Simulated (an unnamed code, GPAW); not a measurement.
# Second-order optical response of GeSe2 (model structure)

How strongly does GeSe2 (model structure) double the frequency of light? The structure is a model built here, which may or may not match a known phase. The cell is first relaxed with the unnamed code.

Program: GPAW 26.7.0. Level of theory: DFT, RPBE, plane-wave PAW (GPAW data sets), scalar-relativistic, independent-particle second-harmonic generation. Results are calculated unless marked as measured.

### Step 1. Starting point

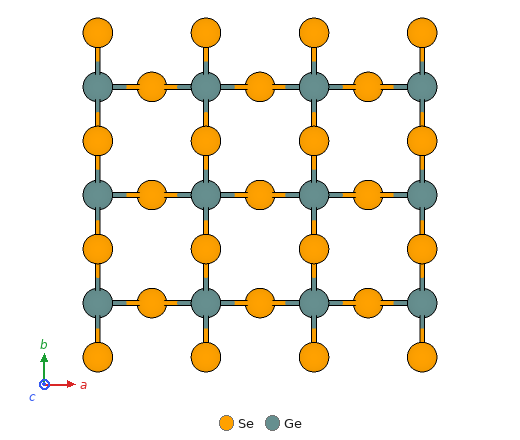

Start, viewed from above; selenium orange, germanium teal. 3×3×1 cells are drawn. Some periodic images of atoms are drawn too.

The cell holds 3 atoms: 2 Se and 1 Ge. Its edges and angles: a = 3.773 Å, b = 3.773 Å, c = 29.880 Å, α = 90.0°, β = 90.0°, γ = 90.0°. All S replaced by Se in a single layer of GeS2. Vacuum lies along c. The height across the vacuum is the one that the program set for its solve, not the one typed.

### Step 2. Relaxation

The structure was built or cut out here, so it is relaxed before any spectrum is computed.

This step: DFT, RPBE, plane-wave PAW, default files, scalar-relativistic, relaxation (unnamed code).

input.yaml

```yaml
crystal:
  lattice:
    - [3.77267815, 0.0, 0.0]
    - [0.0, 3.77267815, 0.0]
    - [0.0, 0.0, 18.80997154]
  atoms:
    - { symbol: Se, position: [0.0, 0.0, 0.58080497] }
    - { symbol: Se, position: [0.5, 0.5, 0.41919503] }
    - { symbol: Ge, position: [0.0, 0.5, 0.5] }
  periodic: [true, true, false]
kpoints:
  mp_grid: { grid: [6, 6, 1] }
scf:
  occupations: { method: fermi_dirac, width: 0.05 }
hamiltonian:
  xc: rpbe
output:
  forces: true
  stress: true
  write_density: true
  write_potential: true
  elf: true
  volumetric_format: npy
relax:
  f_tol: 0.02
  max_steps: 50
  cell: {}
```

Started as:

```
> dft run input.yaml --threads 1 --pin off --max-ram 4096MiB --backend cpu --events-out ev --progress --plain --runs-dir out
```

Numbers of over 12 decimals in the logs are rounded to 6 here.

What it wrote:

```text
[...]
--- Relaxed structure (3 steps of the walk, 3 accepted, 1 SCFs on fresh bases) ---
  F+E_penalty+E_count = -15251.73025689 eV   max|allowed force component| = 1.928e-4 eV/Å   (the final SCF, on the basis selected at the relaxed cell)
  cell:  # Å, volume = 423.8489 Å³
    - [3.766318, 0, 0]
    - [0, 3.766318, 0.0]
    - [0, 0.0, 29.879757]
  atoms:
    - { symbol: Se, position: [0, 0, 0.366093] }
    - { symbol: Se, position: [0.5, 0.5, 0.263430] }
    - { symbol: Ge, position: [0, 0.5, 0.314761] }
[key lines of the parts left out:]
SCF converged after 6 iterations
Free energy (F): -15251.730257 eV
Fermi energy:    -4.654195 eV
P = ½ c Tr σ = 0.0027 N/m
```

Run time: 35 s. Hardware: 1 thread of Arm Neoverse V2, shared host; peak memory 0.52 GiB.

With the open boundary the program solves in a cell lengthened to 29.9 Å along the normal; volumes below are of that cell.

Relaxation path:

| step | energy less that of the first step (eV) | largest force component (eV/Å) | volume (Å³) |
| --- | --- | --- | --- |
| 1 | 0.0000 | 0.1368 | 425.28 |
| 2 | -0.0010 | 0.0934 | 422.74 |
| 3 | -0.0018 | 0.0003 | 423.85 |
| 4* | -0.0018 | 0.0002 | 423.85 |

Relaxation steps marked * repeat the geometry before them on a plane-wave basis chosen anew for their cell, so energy and pressure can jump there.

The run keeps the 8 symmetry operations that it works with, so distortions that break them were not tested.

| cell as run | before | after | change |
| --- | --- | --- | --- |
| a (Å) | 3.773 | 3.766 | -0.2 % |
| b (Å) | 3.773 | 3.766 | -0.2 % |

The atoms that moved most (Å, along periodic axes as changes of fractional coordinates times the final cell, across vacuum about the mean position):

| atom | dx | dy | dz | length |
| --- | --- | --- | --- | --- |
| Se2 | 0.000 | 0.000 | -0.014 | 0.014 |
| Se1 | 0.000 | 0.000 | 0.014 | 0.014 |

Final coordinates:

```xyz
3
Lattice="3.7663 0.0000 0.0000 0.0000 3.7663 0.0000 0.0000 0.0000 29.8798" Properties=species:S:1:pos:R:3
Se    0.0000    0.0000   10.9388
Se    1.8832    1.8832    7.8712
Ge    0.0000    1.8832    9.4050
```

The relaxation ends with a largest force component of 1.9e-4 eV/Å.

### Step 3. Ground state

First the ground state: is it a metal or has it a gap?

This step: DFT, RPBE, plane-wave PAW (GPAW data sets), scalar-relativistic, ground state (GPAW 26.7.0).

The cell differs from the one that the last finished run ended in (c 29.880 → 18.810 Å).

gs.py

```python
from ase import Atoms
from ase.dft.bandgap import bandgap
from gpaw import GPAW, PW, FermiDirac

atoms = Atoms(['Se', 'Se', 'Ge'],
              cell=[[3.766318010100, 0.000000000000, 0.000000000000],
                    [0.000000000000, 3.766318010100, 0.000000000000],
                    [0.000000000000, 0.000000000000, 18.809971540000]],
              scaled_positions=[[1.000000000000, 1.000000000000, 0.581540236700],
                                [0.500000000000, 0.500000000000, 0.418459763300],
                                [1.000000000000, 0.500000000000, 0.500000000000]],
              pbc=[True, True, False])
atoms.calc = GPAW(mode=PW(400), xc='RPBE', kpts={'size': (6, 6, 1), 'gamma': True},
                  occupations=FermiDirac(0.05), maxiter=150, txt='gs.txt')
print('energy (eV)', atoms.get_potential_energy())
print('Fermi level (eV)', atoms.calc.get_fermi_level())
print('valence electrons', atoms.calc.get_number_of_electrons())
print('gap (eV)', bandgap(atoms.calc, output=None)[0])
print('direct gap (eV)', bandgap(atoms.calc, direct=True, output=None)[0])
atoms.calc.write('gs.gpw')
```

Started as:

```
> OMP_NUM_THREADS=1 python gs.py
```

What it wrote:

```text
__  _  _
 | _ |_)|_||  |
 |__||  | ||/\| - 26.7.0

Versions:
  Python: 3.12.14
  ASE:    3.29.0
  Numpy:  2.5.5
  Scipy:  1.18.1
  Libxc:  7.0.0

Input parameters:
  mode=PW(ecut=400.0),
  kpts=MonkhorstPack(size=(6, 6, 1), gamma=True),
  maxiter=150,
  occupations=Occupations(name='fermi-dirac', width=0.05, fixmagmom=False),
  xc=XC(name='RPBE')

Diagonalizing LCAO Hamiltonian
Converting LCAO to pw mode
   .--------.
[...]
|         10 |         2.760 |     0.000 |
|         11 |         2.760 |     0.000 |

Gap: 0.573 eV
Transition (v -> c):
  (s=0, k=12, n=7, [0.50, 0.00, 0.00]) -> (s=0, k=0, n=8, [0.00, 0.00, 0.00])
Direct/indirect transitions are different
Direct gap: 0.819 eV
Transition at: (s=0, k=12, n=7, [0.50, 0.00, 0.00])
vacuum-level: 2.811  # V

--- standard output ---
energy (eV) -11.299212
Fermi level (eV) -1.850366
valence electrons 16.0
gap (eV) 0.573071
direct gap (eV) 0.818677
[key lines of the parts left out:]
Converged in 11 steps
Free energy:     -11.299313
dipole moment: (-26.067672, -13.847004, 0.000719)  # |e|*Ang
```

Numbers from this step:

```
energy                 : -11.30 eV
Fermi energy           : -1.850 eV
gap on the k-mesh      : 0.5731 eV
direct gap on the mesh : 0.8187 eV
electrons              : 16
```

There is a gap, 0.57 eV on this mesh (points off the mesh can give less).

### Step 4. Momentum matrix elements

First the matrix elements, on the mesh without point-group folding.

This step: DFT, RPBE, plane-wave PAW (GPAW data sets), scalar-relativistic, bands at fixed density, momentum matrix elements (GPAW 26.7.0).

nlo.py

```python
from ase.dft.bandgap import bandgap
from gpaw import GPAW, FermiDirac
from gpaw.nlopt.matrixel import make_nlodata

calc = GPAW('gs.gpw').fixed_density(kpts={'size': (14, 14, 1), 'gamma': True}, nbands=27, convergence={'bands': 21},
                                    occupations=FermiDirac(0.001), symmetry={'point_group': False, 'time_reversal': True}, txt='nlo.txt')
print('gap (eV)', bandgap(calc, output=None)[0])
print('direct gap (eV)', bandgap(calc, direct=True, output=None)[0])
print('top band over the Fermi level (eV)', min(calc.get_eigenvalues(kpt=k)[20] for k in range(len(calc.get_ibz_k_points()))) - calc.get_fermi_level())
calc.write('nlo.gpw', mode='all')
make_nlodata('nlo.gpw', ni=0, nf=21).write('mml.npz')
```

Started as:

```
> OMP_NUM_THREADS=1 python nlo.py
```

What it wrote:

```text
Diagonalizing LCAO Hamiltonian
Converting LCAO to pw mode
convergence criteria:
- Maximum integral of absolute [eigenst]ate change: 4e-08 eV^2 / valence electron
maximum number of iterations: 150

SCF iterations
|iter     |      energy | eigst |  dens |
|iter:   1||             | +2.14 |       |
|iter:   2||             | +1.21 |       |
|iter:   3||             | +0.06 |       |
[...]
|iter:   8||             | -6.45 |       |
|iter:   9||             | -7.28 |       |
|iter:  10||             | -7.90c|       |
SCF steps: 10
  __  _  _
 | _ |_)|_||  |
[...]
Versions:
  Python: 3.12.14
  ASE:    3.29.0
  Numpy:  2.5.5
  Scipy:  1.18.1
  Libxc:  7.0.0

Input parameters:
  mode=PW(ecut=400.0),
  convergence={'bands': 21},
  gpts=array([18, 18, 90]),
  kpts=MonkhorstPack(size=(14, 14, 1), gamma=True),
  maxiter=150,
  nbands=27,
  occupations=Occupations(name='fermi-dirac', width=0.001, fixmagmom=False),
  parallel={},
  symmetry=Symmetry(point_group=False),
  xc=XC(name='RPBE')

--- standard output ---
gap (eV) 0.573071
direct gap (eV) 0.818677
top band over the Fermi level (eV) 8.458608
Calculating momentum matrix elements for spin channel 0.
```

### Step 5. Second-harmonic generation

χ(2) couples two photons to one and vanishes in a crystal with a centre of inversion.

This step: DFT, RPBE, plane-wave PAW (GPAW data sets), scalar-relativistic, independent-particle second-harmonic generation (GPAW 26.7.0).

shg.py

```python
import numpy as np
from gpaw.mpi import world
from gpaw.nlopt.basic import NLOData
from gpaw.nlopt.shg import get_shg

nlodata = NLOData.load('mml.npz', comm=world)
w = np.linspace(0.05, 6, 121)
for pol in ['xxz', 'zxx']:
    x = get_shg(nlodata, freqs=w, eta=0.1, pol=pol, eshift=1.0, gauge='lg', out_name=f'shg_{pol}.npy')
    np.savetxt(f'shg_{pol}.txt', np.c_[w, x[1].real * 1e12, x[1].imag * 1e12], fmt='%.5g', header='eV, Re and Im chi(2) in pm/V')
```

Started as:

```
> OMP_NUM_THREADS=1 python shg.py
```

What it wrote:

```text

--- standard output ---
Calculating SHG spectrum (in 1 cores).
Calculation in the lg gauge for element xxz.

Calculating SHG spectrum (in 1 cores).
Calculation in the lg gauge for element zxx.
```

Read-outs, printed or worked out from the files:

| Quantity | Value |
| --- | --- |
| largest chi(2) component at low energy | 26.13 nm pm/V |
| largest chi(2) at a resonance | 286.4 nm pm/V |

The |χ(2)(−2ω;ω,ω)| by pump photon energy; values in nm pm/V:

| pump photon energy (eV) | xxz | zxx |
| --- | --- | --- |
| 0.5 | 28.7 | 26.2 |
| 1.0 | 41.5 | 22.0 |
| 1.5 | 46.8 | 118 |
| 2.0 | 197 | 160 |
| 2.5 | 112 | 145 |
| 3.0 | 99.0 | 166 |
| 3.5 | 161 | 254 |
| 4.0 | 105 | 130 |
| 4.5 | 62.9 | 134 |
| 5.0 | 67.8 | 68.4 |
| 5.5 | 22.1 | 47.6 |
| 6.0 | 74.5 | 9.40 |

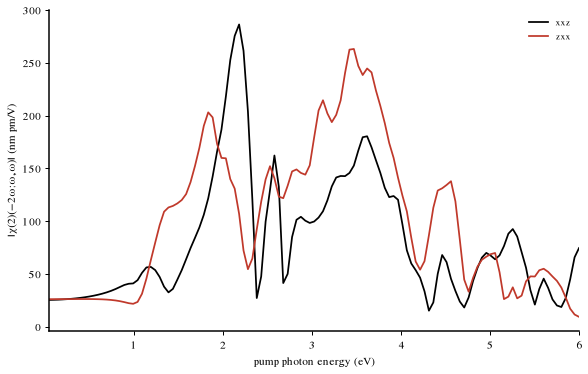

|χ(2)(−2ω;ω,ω)| against pump photon energy.

### Step 6. Shift current

The shift current is the intrinsic part of the bulk photovoltaic effect.

This step: DFT, RPBE, plane-wave PAW (GPAW data sets), scalar-relativistic, independent-particle shift current (GPAW 26.7.0).

shift.py

```python
import numpy as np
from ase.units import Ha
from gpaw.mpi import world
from gpaw.nlopt.basic import NLOData
from gpaw.nlopt.shift import get_shift

nlodata = NLOData.load('mml.npz', comm=world)
w = np.linspace(0.0, 8, 121)
for pol in ['xxz', 'zxx']:
    x = get_shift(nlodata, freqs=w, eta=0.1, pol=pol, eshift=1.0 / Ha, Etol=0.01, out_name=f'shift_{pol}.npy')
    np.savetxt(f'shift_{pol}.txt', np.c_[w, x[1].real * 1e6], fmt='%.5g', header='eV, sigma in uA/V^2')
```

Started as:

```
> OMP_NUM_THREADS=1 python shift.py
```

What it wrote:

```text

--- standard output ---
Calculating shift current (in 1 cores).
Calculation for element xxz.

Calculating shift current (in 1 cores).
Calculation for element zxx.
```

Read-outs, printed or worked out from the files:

* largest shift conductivity in size: 27.06 nm uA/V²

The shift-current conductivity by photon energy; values in nm uA/V²:

| photon energy (eV) | xxz | zxx |
| --- | --- | --- |
| 0.0 | 0 | 0 |
| 0.5 | 0.00407 | -0.00160 |
| 1.0 | 0.00695 | -0.00732 |
| 1.5 | 0.00463 | -0.0438 |
| 2.0 | -0.0648 | -1.07 |
| 2.5 | -1.35 | 0.675 |
| 3.0 | 0.00462 | 0.239 |
| 3.5 | 1.40 | 0.929 |
| 4.0 | 3.39 | 0.834 |
| 4.5 | 21.7 | 4.15 |
| 5.0 | -4.16 | 3.85 |
| 5.5 | 4.33 | 5.99 |
| 6.0 | 5.83 | -1.60 |
| 6.5 | 13.4 | -3.13 |
| 7.0 | 7.07 | -1.55 |
| 7.5 | 1.45 | 1.95 |
| 8.0 | -5.41 | 0.208 |

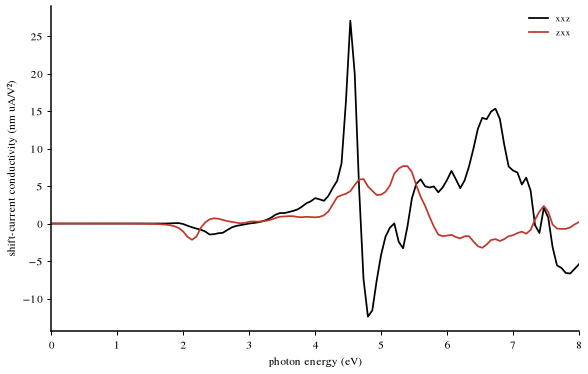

Shift-current conductivity against photon energy.

### Step 7. Broadening in the shift current, 0.2 eV

Only the lines' width or shape changes, not the transitions.

shift.py

```python
import numpy as np
from ase.units import Ha
from gpaw.mpi import world
from gpaw.nlopt.basic import NLOData
from gpaw.nlopt.shift import get_shift

nlodata = NLOData.load('mml.npz', comm=world)
w = np.linspace(0.0, 8, 121)
for pol in ['xxz', 'zxx']:
    x = get_shift(nlodata, freqs=w, eta=0.2, pol=pol, eshift=1.0 / Ha, Etol=0.01, out_name=f'shift_{pol}.npy')
    np.savetxt(f'shift_{pol}.txt', np.c_[w, x[1].real * 1e6], fmt='%.5g', header='eV, sigma in uA/V^2')
```

Started as:

```
> OMP_NUM_THREADS=1 python shift.py
```

What it wrote:

```text

--- standard output ---
Calculating shift current (in 1 cores).
Calculation for element xxz.

Calculating shift current (in 1 cores).
Calculation for element zxx.
```

This step gave:

```
largest shift conductivity in size : 11.76 nm uA/V²
```

Shift-current conductivity against photon energy; values in nm uA/V²:

| photon energy (eV) | xxz | zxx |
| --- | --- | --- |
| 0 | 0 | 0 |
| 1 | 0.0141 | -0.0139 |
| 2 | -0.153 | -0.825 |
| 3 | 0.121 | 0.269 |
| 4 | 3.19 | 1.17 |
| 5 | -2.84 | 4.15 |
| 6 | 5.46 | -1.01 |
| 7 | 6.94 | -1.48 |
| 8 | -3.64 | -1.83 |

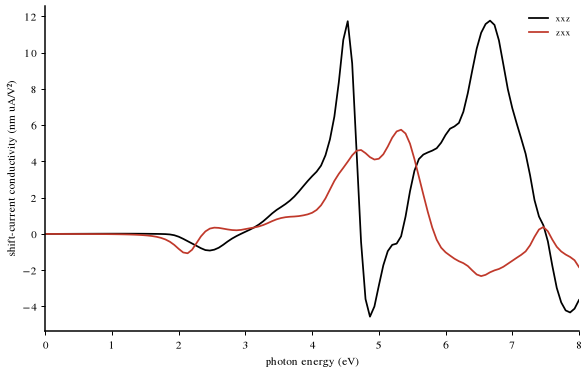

Shift-current conductivity, plotted against photon energy.

### Step 8. Summary of results

```yaml
largest_chi_2_component_at_low_energy_second_harmonic_generation_zxx_scissors_1_ev: 26.1 nm pm/V
largest_shift_conductivity_in_size_shift_current_scissors_1_ev: 27.1 nm uA/V²
largest_shift_conductivity_in_size_broadening_in_the_shift_current_0p2_ev_scissors_1_ev: 11.8 nm uA/V²
```

In words: The largest component at low energy is 26.1 nm pm/V with a scissors shift of 1 eV; the highest resonance of the components run reaches 286 nm pm/V on the program's fine grid, a height that hangs on mesh and broadening. Heights and fine structure depend on the k-mesh and the broadening typed. These are independent-particle sums without local fields or excitons; the scissors shift is typed, and χ(2) falls as the gap grows. The scripts print values over the cell's volume; the tables give them times the cell height, 1.88 nm. Besides steps told in other documents, this task had 1 step that the program refused or didn't finish; those not told in a step above aren't shown.

[Machine, clock and banner lines and Python warnings are left out of the logs.]

[Logs are printed without paths, hosts, clocks, repeated set-up lines and the standing remarks that a program may print on its own settings, such as how far it seeks lower states.]

[Hosts, paths, dates, database ids (printed as entryN), source tags and the programs' standing remarks are cut or masked in the printed files.]
